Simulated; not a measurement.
# FH₃HfO₃: a spread of methods and bases

How do the results and run time of FH₃HfO₃ respond when the settings are drawn wide?

The runs use an electronic-structure code, Gaussian basis; the settings change from run to run.

## Step 1: The relaxed structure

The structure was relaxed beforehand with PBE0-D4 in a triple-zeta def2 set. Hf takes a core potential in def2 sets; no spin-orbit term is included.

SMILES `[OH][Hf]([OH])([OH])[F]`, 8 atoms, charge 0, spin multiplicity 1.

Atoms are counted from 1 here; the program's logs count them from 0.

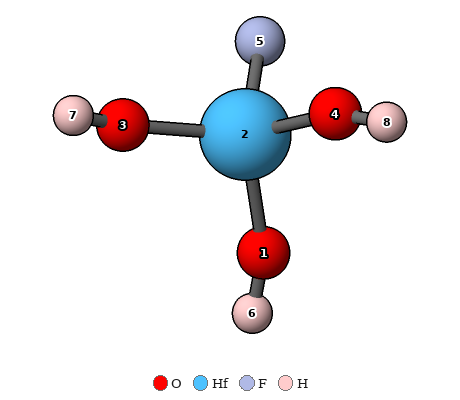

The geometry (oxygen red, hafnium blue, fluorine light blue, hydrogen pink); atoms are numbered from 1 in the order of the file.

Coordinates:

```
O    -1.0974    1.3329    0.6377
Hf    0.0775    0.1534   -0.3251
O     1.7243   -0.0920    0.6375
O    -0.7777   -1.5399   -0.6419
F     0.4826    0.9557   -2.0254
H    -1.4356    1.9264    1.2991
H     2.4575   -0.5061    1.0791
H    -1.4311   -2.2304   -0.6609
```

## Step 2: RPBE/def2-TZVPP

This run has high accuracy.

The input, in.yaml:

```yaml
crystal:
  periodic: [false, false, false]
  atoms:
    - {symbol: O, position_ang: [-1.097425, 1.332870, 0.637697]}
    - {symbol: Hf, position_ang: [0.077494, 0.153352, -0.325132]}
    - {symbol: O, position_ang: [1.724267, -0.092027, 0.637525]}
    - {symbol: O, position_ang: [-0.777735, -1.539881, -0.641920]}
    - {symbol: F, position_ang: [0.482590, 0.955739, -2.025412]}
    - {symbol: H, position_ang: [-1.435557, 1.926445, 1.299056]}
    - {symbol: H, position_ang: [2.457479, -0.506113, 1.079107]}
    - {symbol: H, position_ang: [-1.431114, -2.230385, -0.660922]}
basis:
  gaussian: {orbitals: def2-TZVPP}
hamiltonian: {xc: {name: RPBE}}
accuracy: high
output: {forces: true}
```

Command:

```
$ dft run in.yaml --threads 4 --pin off --events-out ev --progress --plain --max-ram 10444MiB
```

Standard output:

```text
Functional definition: RPBE
  name "RPBE"
  cite "Hammer, Hansen & Nørskov, Phys. Rev. B 59, 7413 (1999) doi:10.1103/PhysRevB.59.7413"
  cite "Perdew, Burke & Ernzerhof, Phys. Rev. Lett. 77, 3865 (1996) doi:10.1103/PhysRevLett.77.3865"
  parameter kappa = 0.804
  parameter beta = 0.06672455060314922
  exchange = rpbe_x(kappa = kappa, mu = beta*pi^2/3)
  correlation = pbe_c(beta = beta)
3699 factors; integrals over basis functions are off by at most 1.1e-6 eV
mean field evaluation 1: about -10204.0413 eV, gradient 1.2e2 eV
mean field evaluation 2: about -10018.6788 eV, gradient 3.1e2 eV
mean field evaluation 4: about -10224.7109 eV, gradient 3.3e1 eV
mean field evaluation 8: about -10226.3516 eV, gradient 4.1e-1 eV
mean field evaluation 16: about -10226.3519 eV, gradient 2.7e-5 eV
mean field -10226.35193582 eV, -375.8115019710 hartree, gradient 5.7e-8 eV, S^2 0.000000; 0 other end points of the search recorded, 0 dependent functions left out
the calculation of the forces begins
reference -10226.35194058 eV, -375.8115021459 hartree; 24, 24 occupied and 198, 198 virtual orbitals, 3699 factors
Total energy: -10226.35194058 eV, -375.8115021459 hartree
Atom 0 at    -1.097425     1.332870     0.637697 Å, force    -0.196940     0.053437    -0.078173 eV/Å
Atom 1 at     0.077494     0.153352    -0.325132 Å, force    -0.010657    -0.020568     0.043929 eV/Å
Atom 2 at     1.724267    -0.092027     0.637525 Å, force     0.127068     0.169430     0.053539 eV/Å
Atom 3 at    -0.777735    -1.539881    -0.641920 Å, force     0.101726    -0.160479    -0.108307 eV/Å
Atom 4 at     0.482590     0.955739    -2.025412 Å, force     0.114904     0.227455    -0.482007 eV/Å
Atom 5 at    -1.435557     1.926445     1.299056 Å, force    -0.153671     0.295904     0.346331 eV/Å
Atom 6 at     2.457479    -0.506113     1.079107 Å, force     0.360433    -0.228084     0.221772 eV/Å
Atom 7 at    -1.431114    -2.230385    -0.660922 Å, force    -0.342863    -0.337095     0.002915 eV/Å
Dipole moment:    -0.128824    -0.255022     0.540760 e Å
```

Wall time 9 s (4 threads of Arm Neoverse V2, shared host); peak memory 1.1 GiB.

Largest force 0.545 eV/Å, dipole 2.94 D.

## Step 3: B3LYP5/def2-TZVPD

This run has a point charge of 0.50 e beside it, the search for lower states set to full.

in.yaml: that of step 2 with these lines changed.

```diff
@@ -12,5 +12,4 @@
 basis:
-  gaussian: {orbitals: def2-TZVPP}
-hamiltonian: {xc: {name: RPBE}}
-accuracy: high
-output: {forces: true}
+  gaussian: {orbitals: def2-TZVPD, point_charges: [{charge: 0.50, position_ang: [7.376, -0.030, -0.548]}]}
+hamiltonian: {xc: {name: B3LYP5}}
+scf: {lower_state_search: full}
```

Launched as before.

Standard output:

```text
Functional definition: B3LYP5
  name "B3LYP5"
  cite "Stephens, Devlin, Chabalowski & Frisch, J. Phys. Chem. 98, 11623 (1994) doi:10.1021/j100096a001"
  cite "Becke, Phys. Rev. A 38, 3098 (1988) doi:10.1103/PhysRevA.38.3098"
  cite "Lee, Yang & Parr, Phys. Rev. B 37, 785 (1988) doi:10.1103/PhysRevB.37.785"
  cite "Vosko, Wilk & Nusair, Can. J. Phys. 58, 1200 (1980) doi:10.1139/p80-159"
  parameter a0 = 0.2
  parameter ax = 0.72
  parameter ac = 0.81
  exchange = (1 - a0 - ax)*slater_x + ax*b88_x + a0*exact_x
  correlation = (1 - ac)*vwn5_c + ac*lyp_c
1318 factors; their error is unknown
mean field evaluation 1: about -10201.0302 eV, gradient 1.1e2 eV
mean field evaluation 2: about -10118.0804 eV, gradient 2.4e2 eV
mean field evaluation 4: about -10221.2026 eV, gradient 1.1e1 eV
mean field evaluation 8: about -10221.4175 eV, gradient 1.1e-1 eV
mean field evaluation 16: about -10221.4447 eV, gradient 1.1e-4 eV
mean field evaluation 32: about -10173.2312 eV, gradient 7.0e1 eV
mean field evaluation 64: about -10220.8133 eV, gradient 1.6e1 eV
mean field evaluation 96: about -10221.4447 eV, gradient 1.6e-5 eV
mean field -10221.44469092 eV, -375.6311640474 hartree, gradient 1.5e-5 eV, S^2 0.000000; 3 other end points of the search recorded, 0 dependent functions left out
reference -10221.44500040 eV, -375.6311754206 hartree; 24, 24 occupied and 206, 206 virtual orbitals, 1318 factors
Total energy: -10221.44500040 eV, -375.6311754206 hartree
```

It took 7 s on 4 threads of Arm Neoverse V2, shared host; peak memory 0.71 GiB.

## Step 4: B3LYP5/def2-mTZVP

Options: atoms shaken by 0.08 Å.

The input, in.yaml:

```yaml
crystal:
  periodic: [false, false, false]
  atoms:
    - {symbol: O, position_ang: [-1.062090, 1.349039, 0.675354]}
    - {symbol: Hf, position_ang: [0.081109, 0.223680, -0.450253]}
    - {symbol: O, position_ang: [1.751016, -0.111647, 0.614164]}
    - {symbol: O, position_ang: [-0.578105, -1.680357, -0.715344]}
    - {symbol: F, position_ang: [0.479054, 0.984925, -2.029839]}
    - {symbol: H, position_ang: [-1.417888, 1.808953, 1.395015]}
    - {symbol: H, position_ang: [2.499368, -0.477184, 1.123208]}
    - {symbol: H, position_ang: [-1.439010, -2.367294, -0.630922]}
basis:
  gaussian: {orbitals: def2-mTZVP}
hamiltonian: {xc: {name: B3LYP5}}
output: {forces: true}
```

Launched as before.

Standard output:

```text
Functional definition: B3LYP5
  name "B3LYP5"
  cite "Stephens, Devlin, Chabalowski & Frisch, J. Phys. Chem. 98, 11623 (1994) doi:10.1021/j100096a001"
  cite "Becke, Phys. Rev. A 38, 3098 (1988) doi:10.1103/PhysRevA.38.3098"
  cite "Lee, Yang & Parr, Phys. Rev. B 37, 785 (1988) doi:10.1103/PhysRevB.37.785"
  cite "Vosko, Wilk & Nusair, Can. J. Phys. 58, 1200 (1980) doi:10.1139/p80-159"
  parameter a0 = 0.2
  parameter ax = 0.72
  parameter ac = 0.81
  exchange = (1 - a0 - ax)*slater_x + ax*b88_x + a0*exact_x
  correlation = (1 - ac)*vwn5_c + ac*lyp_c
1088 factors; their error is unknown
mean field evaluation 1: about -10198.5216 eV, gradient 1.1e2 eV
mean field evaluation 2: about -10087.0201 eV, gradient 2.6e2 eV
mean field evaluation 4: about -10218.6417 eV, gradient 1.9e1 eV
mean field evaluation 8: about -10219.1508 eV, gradient 9.4e-2 eV
mean field evaluation 16: about -10219.1762 eV, gradient 8.4e-5 eV
mean field -10219.17615033 eV, -375.5477967183 hartree, gradient 8.4e-5 eV, S^2 0.000000; 0 other end points of the search recorded, 0 dependent functions left out
the calculation of the forces begins
reference -10219.17641376 eV, -375.5478063991 hartree; 24, 24 occupied and 112, 112 virtual orbitals, 1088 factors
Total energy: -10219.17641376 eV, -375.5478063991 hartree
Atom 0 at    -1.062090     1.349039     0.675354 Å, force     0.834677    -1.196402    -2.222027 eV/Å
Atom 1 at     0.081109     0.223680    -0.450253 Å, force    -0.089799    -3.904983     5.750740 eV/Å
Atom 2 at     1.751016    -0.111647     0.614164 Å, force    -0.475853     0.302476    -0.521436 eV/Å
Atom 3 at    -0.578105    -1.680357    -0.715344 Å, force    -3.324362    -1.587988     0.234892 eV/Å
Atom 4 at     0.479054     0.984925    -2.029839 Å, force     0.896985     1.983897    -3.970205 eV/Å
Atom 5 at    -1.417888     1.808953     1.395015 Å, force    -0.717825     0.999516     1.596661 eV/Å
Atom 6 at     2.499368    -0.477184     1.123208 Å, force    -0.759325     0.266352    -0.543496 eV/Å
Atom 7 at    -1.439010    -2.367294    -0.630922 Å, force     3.635501     3.137133    -0.325130 eV/Å
Dipole moment:    -0.259911    -0.036286     0.368559 e Å
```

It took 1.6 s on 4 threads of Arm Neoverse V2, shared host.

Largest force 6.952 eV/Å, dipole 2.17 D.

## Step 5: rPW86-PBE/def2-SVP

Options: charge +1, multiplicity 2.

The input, in.yaml:

```yaml
crystal:
  periodic: [false, false, false]
  atoms:
    - {symbol: O, position_ang: [-1.097425, 1.332870, 0.637697]}
    - {symbol: Hf, position_ang: [0.077494, 0.153352, -0.325132]}
    - {symbol: O, position_ang: [1.724267, -0.092027, 0.637525]}
    - {symbol: O, position_ang: [-0.777735, -1.539881, -0.641920]}
    - {symbol: F, position_ang: [0.482590, 0.955739, -2.025412]}
    - {symbol: H, position_ang: [-1.435557, 1.926445, 1.299056]}
    - {symbol: H, position_ang: [2.457479, -0.506113, 1.079107]}
    - {symbol: H, position_ang: [-1.431114, -2.230385, -0.660922]}
basis:
  gaussian: {orbitals: def2-SVP}
total_charge: 1
magnetization: {spin_polarized: true, initial_magnetization: 1}
hamiltonian: {xc: {name: rPW86-PBE}}
output: {forces: true}
```

The command is unchanged.

Standard output:

```text
Functional definition: rPW86-PBE
  name "rPW86-PBE"
  cite "Murray, Lee & Langreth, J. Chem. Theory Comput. 5, 2754 (2009) doi:10.1021/ct900365q"
  cite "Perdew, Burke & Ernzerhof, Phys. Rev. Lett. 77, 3865 (1996) doi:10.1103/PhysRevLett.77.3865"
  parent pbe
  exchange = rpw86_x
  correlation = pbe_c
1065 factors; their error is unknown
mean field evaluation 1: about -10194.9826 eV, gradient 9.0e1 eV
mean field evaluation 2: about -10010.0804 eV, gradient 2.3e2 eV
mean field evaluation 4: about -10209.9779 eV, gradient 5.6e1 eV
mean field evaluation 8: about -10221.4970 eV, gradient 1.4e1 eV
mean field evaluation 16: about -10222.5364 eV, gradient 2.3e-1 eV
mean field evaluation 32: about -10222.4653 eV, gradient 3.0e-5 eV
mean field evaluation 64: about -10222.2006 eV, gradient 8.6e-1 eV
mean field evaluation 96: about -10222.3953 eV, gradient 8.4e-1 eV
mean field -10222.46529609 eV, -375.6686705953 hartree, gradient 1.7e-6 eV, S^2 0.755099; 10 other end points of the search recorded, 0 dependent functions left out
the calculation of the forces begins
reference -10222.46546380 eV, -375.6686767587 hartree; 24, 23 occupied and 79, 80 virtual orbitals, 1065 factors
Total energy: -10222.46546380 eV, -375.6686767587 hartree
Atom 0 at    -1.097425     1.332870     0.637697 Å, force    -0.159746    -0.017480     0.124203 eV/Å
Atom 1 at     0.077494     0.153352    -0.325132 Å, force     0.554659     1.099084    -2.329023 eV/Å
Atom 2 at     1.724267    -0.092027     0.637525 Å, force     0.064137     0.014010     0.191865 eV/Å
Atom 3 at    -0.777735    -1.539881    -0.641920 Å, force     0.000988    -0.185238     0.082389 eV/Å
Atom 4 at     0.482590     0.955739    -2.025412 Å, force    -0.107755    -0.213548     0.452513 eV/Å
Atom 5 at    -1.435557     1.926445     1.299056 Å, force    -0.749061     0.940394     0.895034 eV/Å
Atom 6 at     2.457479    -0.506113     1.079107 Å, force     1.241650    -0.408350     0.733527 eV/Å
Atom 7 at    -1.431114    -2.230385    -0.660922 Å, force    -0.844872    -1.228872    -0.150510 eV/Å
Dipole moment:    -0.220946    -0.437438     0.927450 e Å
```

Wall time 18 s (4 threads of Arm Neoverse V2, shared host).

Largest force 2.634 eV/Å, ⟨S²⟩ 0.755.

## Step 6: PBE-QIDH/def2-TZVPP

Set apart from the defaults: charge +1, multiplicity 2, atoms shaken by 0.03 Å.

The input, in.yaml:

```yaml
crystal:
  periodic: [false, false, false]
  atoms:
    - {symbol: O, position_ang: [-1.103168, 1.318218, 0.674038]}
    - {symbol: Hf, position_ang: [0.097835, 0.168958, -0.300918]}
    - {symbol: O, position_ang: [1.768401, -0.088589, 0.656028]}
    - {symbol: O, position_ang: [-0.772203, -1.513539, -0.625298]}
    - {symbol: F, position_ang: [0.447419, 0.939461, -1.985646]}
    - {symbol: H, position_ang: [-1.454556, 1.889607, 1.231401]}
    - {symbol: H, position_ang: [2.497531, -0.505484, 1.080418]}
    - {symbol: H, position_ang: [-1.418591, -2.234403, -0.650986]}
basis:
  gaussian: {orbitals: def2-TZVPP}
total_charge: 1
magnetization: {spin_polarized: true, initial_magnetization: 1}
hamiltonian: {xc: {name: PBE-QIDH}}
output: {forces: true}
```

The command is unchanged.

Standard output:

```text
Functional definition: PBE-QIDH
  name "PBE-QIDH"
  cite "Brémond, Sancho-García, Pérez-Jiménez & Adamo, J. Chem. Phys. 141, 031101 (2014) doi:10.1063/1.4890314"
  cite "Perdew, Burke & Ernzerhof, Phys. Rev. Lett. 77, 3865 (1996) doi:10.1103/PhysRevLett.77.3865"
  parameter a = 3^(-1/3)
  parameter c = 1/3
  exchange = (1 - a)*pbe_x + a*exact_x
  correlation = (1 - c)*pbe_c + c*(mp2_os + mp2_ss)
1416 factors; integrals over basis functions are off by at most 1.1e-3 eV
mean field evaluation 1: about -10174.2699 eV, gradient 6.7e1 eV
mean field evaluation 2: about -10174.2802 eV, gradient 6.7e1 eV
mean field evaluation 4: about -10187.8279 eV, gradient 9.4e0 eV
mean field evaluation 8: about -10188.1878 eV, gradient 6.5e-1 eV
mean field evaluation 16: about -10188.4774 eV, gradient 2.6e-1 eV
mean field evaluation 32: about -10188.4858 eV, gradient 2.5e-6 eV
mean field -10188.48580079 eV, -374.4199471753 hartree, gradient 3.4e-8 eV, S^2 0.756439; 2 other end points of the search recorded, 0 dependent functions left out
4 core orbitals not correlated: weight in the atoms' cores, before any rotation towards them, 1.000 or more for the frozen orbitals, at most 0.000 for the correlated occupied ones
reference -10188.48581412 eV, -374.4199476653 hartree; 20, 19 occupied and 198, 199 virtual orbitals, 1416 factors
second order -37.61065186 eV of doubles, -0.00000000 eV of singles
the calculation of the forces begins
Total energy: -10201.02269808 eV, -374.8806696528 hartree
Atom 0 at    -1.103168     1.318218     0.674038 Å, force     4.043653    -4.692955    -4.051324 eV/Å
Atom 1 at     0.097835     0.168958    -0.300918 Å, force    -6.310537     1.083645    -2.709724 eV/Å
Atom 2 at     1.768401    -0.088589     0.656028 Å, force     2.066014    -0.953524     1.022572 eV/Å
Atom 3 at    -0.772203    -1.513539    -0.625298 Å, force     0.835403     0.290996     0.561729 eV/Å
Atom 4 at     0.447419     0.939461    -1.985646 Å, force     0.098596    -0.116458     0.516857 eV/Å
Atom 5 at    -1.454556     1.889607     1.231401 Å, force    -2.698619     3.957869     3.620058 eV/Å
Atom 6 at     2.497531    -0.505484     1.080418 Å, force     1.510481    -0.235619     1.073790 eV/Å
Atom 7 at    -1.418591    -2.234403    -0.650986 Å, force     0.455010     0.666045    -0.033958 eV/Å
Dipole moment:     0.749920    -0.447146     1.133888 e Å
```

It took 40 s on 4 threads of Arm Neoverse V2, shared host; peak memory 1.1 GiB.

Largest force 7.402 eV/Å, ⟨S²⟩ 0.756.

## Step 7: wB97X-V/def2-SVP

This run has charge -1, multiplicity 2, finite nuclei.

The input, in.yaml:

```yaml
crystal:
  periodic: [false, false, false]
  atoms:
    - {symbol: O, position_ang: [-1.097425, 1.332870, 0.637697]}
    - {symbol: Hf, position_ang: [0.077494, 0.153352, -0.325132]}
    - {symbol: O, position_ang: [1.724267, -0.092027, 0.637525]}
    - {symbol: O, position_ang: [-0.777735, -1.539881, -0.641920]}
    - {symbol: F, position_ang: [0.482590, 0.955739, -2.025412]}
    - {symbol: H, position_ang: [-1.435557, 1.926445, 1.299056]}
    - {symbol: H, position_ang: [2.457479, -0.506113, 1.079107]}
    - {symbol: H, position_ang: [-1.431114, -2.230385, -0.660922]}
basis:
  gaussian: {orbitals: def2-SVP, nuclear_model: gaussian}
total_charge: -1
magnetization: {spin_polarized: true, initial_magnetization: 1}
hamiltonian: {xc: {name: wB97X-V}}
output: {forces: true}
```

Launched as before.

Standard output:

```text
Functional definition: wB97X-V
  name "wB97X-V"
  cite "Mardirossian & Head-Gordon, Phys. Chem. Chem. Phys. 16, 9904 (2014) doi:10.1039/C3CP54374A"
  cite "Becke, J. Chem. Phys. 107, 8554 (1997) doi:10.1063/1.475007"
  cite "Vydrov & Van Voorhis, J. Chem. Phys. 133, 244103 (2010) doi:10.1063/1.3521275"
  parameter omega = 0.3/bohr
  parameter cx = 0.167
  parameter cx1 = 0.603
  parameter cx2 = 1.194
  parameter css0 = 0.556
  parameter css1 = -0.257
  parameter cos0 = 1.219
  parameter cos1 = -1.850
  parameter b = 6.0
  parameter c = 0.01
  exchange = spin_sum(e_x_unif_sr(omega)*poly(b97_u_x, 1 - cx, cx1, cx2)) + cx*exact_x_sr(omega) + exact_x_lr(omega)
  correlation = spin_sum(e_c_pw_same_spin*poly(b97_u_same, css0, css1))
      + integral(e_c_pw_opposite_spin*poly(b97_u_opposite, cos0, cos1)) + vv10(b, c)
993 factors; integrals over basis functions are off by at most 5.9e-4 eV
234 factors; integrals over basis functions are off by at most 2.0e-5 eV
mean field evaluation 1: about -10202.6899 eV, gradient 3.9e1 eV
mean field evaluation 2: about -10200.9454 eV, gradient 4.8e1 eV
mean field evaluation 4: about -10208.6795 eV, gradient 1.1e0 eV
mean field evaluation 8: about -10208.8398 eV, gradient 2.9e-1 eV
mean field evaluation 16: about -10208.8466 eV, gradient 6.4e-3 eV
mean field evaluation 32: about -10208.7453 eV, gradient 1.9e0 eV
mean field -10208.84664799 eV, -375.1681945087 hartree, gradient 5.1e-5 eV, S^2 0.750646; 4 other end points of the search recorded, 0 dependent functions left out
the calculation of the forces begins
reference -10208.84664827 eV, -375.1681945192 hartree; 25, 24 occupied and 78, 79 virtual orbitals, 993 factors
Total energy: -10208.84664827 eV, -375.1681945192 hartree
Atom 0 at    -1.097425     1.332870     0.637697 Å, force    -0.268431     0.436810    -0.323482 eV/Å
Atom 1 at     0.077494     0.153352    -0.325132 Å, force    -0.307578    -0.609592     1.291482 eV/Å
Atom 2 at     1.724267    -0.092027     0.637525 Å, force     0.481895     0.303908    -0.207817 eV/Å
Atom 3 at    -0.777735    -1.539881    -0.641920 Å, force     0.046953    -0.224962    -0.561462 eV/Å
Atom 4 at     0.482590     0.955739    -2.025412 Å, force     0.205662     0.406930    -0.862700 eV/Å
Atom 5 at    -1.435557     1.926445     1.299056 Å, force    -0.078404     0.116894     0.319535 eV/Å
Atom 6 at     2.457479    -0.506113     1.079107 Å, force     0.164908    -0.213290     0.221661 eV/Å
Atom 7 at    -1.431114    -2.230385    -0.660922 Å, force    -0.245005    -0.216698     0.122782 eV/Å
Dipole moment:     0.024684     0.049017    -0.103640 e Å
```

It took 12 s on 4 threads of Arm Neoverse V2, shared host; peak memory 0.49 GiB.

Largest force 1.461 eV/Å, ⟨S²⟩ 0.751.

## Step 8: PBE-QIDH/ANO-RCC-VTZP

Options: finite nuclei.

in.yaml: that of step 7 with these lines changed.

```diff
@@ -12,6 +12,4 @@
 basis:
-  gaussian: {orbitals: def2-SVP, nuclear_model: gaussian}
-total_charge: -1
-magnetization: {spin_polarized: true, initial_magnetization: 1}
-hamiltonian: {xc: {name: wB97X-V}}
+  gaussian: {orbitals: ANO-RCC-VTZP, nuclear_model: gaussian}
+hamiltonian: {xc: {name: PBE-QIDH}}
 output: {forces: true}
```

Same command.

Standard output:

```text
Functional definition: PBE-QIDH
  name "PBE-QIDH"
  cite "Brémond, Sancho-García, Pérez-Jiménez & Adamo, J. Chem. Phys. 141, 031101 (2014) doi:10.1063/1.4890314"
  cite "Perdew, Burke & Ernzerhof, Phys. Rev. Lett. 77, 3865 (1996) doi:10.1103/PhysRevLett.77.3865"
  parameter a = 3^(-1/3)
  parameter c = 1/3
  exchange = (1 - a)*pbe_x + a*exact_x
  correlation = (1 - c)*pbe_c + c*(mp2_os + mp2_ss)
1952 factors; integrals over basis functions are off by at most 8.6e-4 eV
mean field evaluation 1: about -419138.0504 eV, gradient 8.6e1 eV
mean field evaluation 2: about -419138.1000 eV, gradient 8.6e1 eV
mean field evaluation 4: about -419149.1859 eV, gradient 1.7e1 eV
mean field evaluation 8: about -419149.3253 eV, gradient 7.0e-1 eV
mean field evaluation 16: about -419149.3262 eV, gradient 4.3e-4 eV
mean field -419149.32624794 eV, -15403.4536299943 hartree, gradient 4.3e-6 eV, S^2 0.000000; 0 other end points of the search recorded, 0 dependent functions left out
27 core orbitals not correlated: weight in the atoms' cores, before any rotation towards them, 1.000 or more for the frozen orbitals, at most 0.000 for the correlated occupied ones
reference -419149.32627414 eV, -15403.4536309571 hartree; 27, 27 occupied and 212, 212 virtual orbitals, 1952 factors
second order -69.10686601 eV of doubles, -0.00000000 eV of singles
the calculation of the forces begins
Total energy: -419172.36189614 eV, -15404.3001744516 hartree
Relativity: scalar
Atom 0 at    -1.097425     1.332870     0.637697 Å, force     0.367126    -0.320443    -0.225657 eV/Å
Atom 1 at     0.077494     0.153352    -0.325132 Å, force    -0.007336    -0.013639     0.029580 eV/Å
Atom 2 at     1.724267    -0.092027     0.637525 Å, force    -0.465271     0.009623    -0.268031 eV/Å
Atom 3 at    -0.777735    -1.539881    -0.641920 Å, force     0.188732     0.489700     0.114447 eV/Å
Atom 4 at     0.482590     0.955739    -2.025412 Å, force    -0.158536    -0.314195     0.665729 eV/Å
Atom 5 at    -1.435557     1.926445     1.299056 Å, force     0.126610    -0.187158    -0.192807 eV/Å
Atom 6 at     2.457479    -0.506113     1.079107 Å, force    -0.238563     0.106346    -0.141468 eV/Å
Atom 7 at    -1.431114    -2.230385    -0.660922 Å, force     0.187239     0.229766     0.018206 eV/Å
Dipole moment:    -0.137584    -0.272370     0.577541 e Å
```

It took 51 s on 4 threads of Arm Neoverse V2, shared host; peak memory 1.7 GiB.

Largest force 0.753 eV/Å, dipole 3.14 D.

(Part 1 of 2 ends here.)
